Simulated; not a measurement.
# Na_La in La₂O₃: formation energy and charge states

Na on a La site (Na_La) in La₂O₃ (P3̄m1), in a supercell of 90 atoms. The energies are r²SCAN results of an electronic-structure code, at geometries from PBEsol. Formation energies are given with chemical potentials of the pure elements. For La that is the La-rich limit. Other conditions shift all charge states alike, by an amount that depends on the compounds of Na too. The solid line is the lowest formation energy, dotted lines continue each charge state, and the slope is the charge.

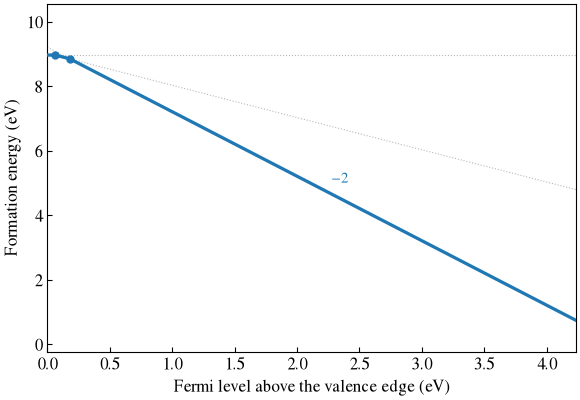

## Questions

1. Which charge state is the lowest with the Fermi level 3.4 eV above the valence edge, and what does the defect cost there?
2. Where is the level ε(0/−1)?
3. Does it act as a donor or an acceptor when the Fermi level is in the middle of the gap?

## Answers

1. −2, at 2.42 eV.
2. 0.06 eV above the valence edge, which is 4.17 eV below the conduction edge.
3. As an acceptor: it is negatively charged.

Levels within about 0.2 eV of a band edge can't be told from shallow ones in a cell of 90 atoms. Charge states from 0 to −2 were run. Charged states carry corrections for the periodic images and the potential's zero, of up to 0.73 eV. The gap is 4.23 eV in r²SCAN, as a rule still less than the measured one. Na is taken from the pure element. If one of its compounds is more stable under these conditions, the defect costs more, by the same amount in every charge state.

Unless a measurement is named, the values are calculated.

Wall times in the study that this comes from, which may hold more runs than are used here, all on 4 threads of Arm Neoverse V2, shared host:

| run | level | formula | atoms | charge | k-mesh | cutoff | wall time |
| --- | --- | --- | --- | --- | --- | --- | --- |
| SCF | r2SCAN | NaLa35O54 | 90 | -2 | 1×1×1 | 500 eV | 1.9 min |
| SCF | r2SCAN, spin-polarised | NaLa35O54 | 90 | -1 | 1×1×1 | 500 eV | 5.5 min |
| SCF | r2SCAN | NaLa35O54 | 90 | 0 | 1×1×1 | 500 eV | 2.8 min |
| SCF | r2SCAN, spin-polarised | NaLa35O54 | 90 | 0 | 1×1×1 | 500 eV | 5.5 min |
| SCF and bands | r2SCAN | La2O3 | 5 | 0 | 3×3×2 | 500 eV | 20 s |
| place-levels (post-processing) | r2SCAN | NaLa35O54 | 90 | 0 | – | – | 0.25 s |

Each time is that of one step. Some steps read the files of earlier runs, which need not all be listed here.
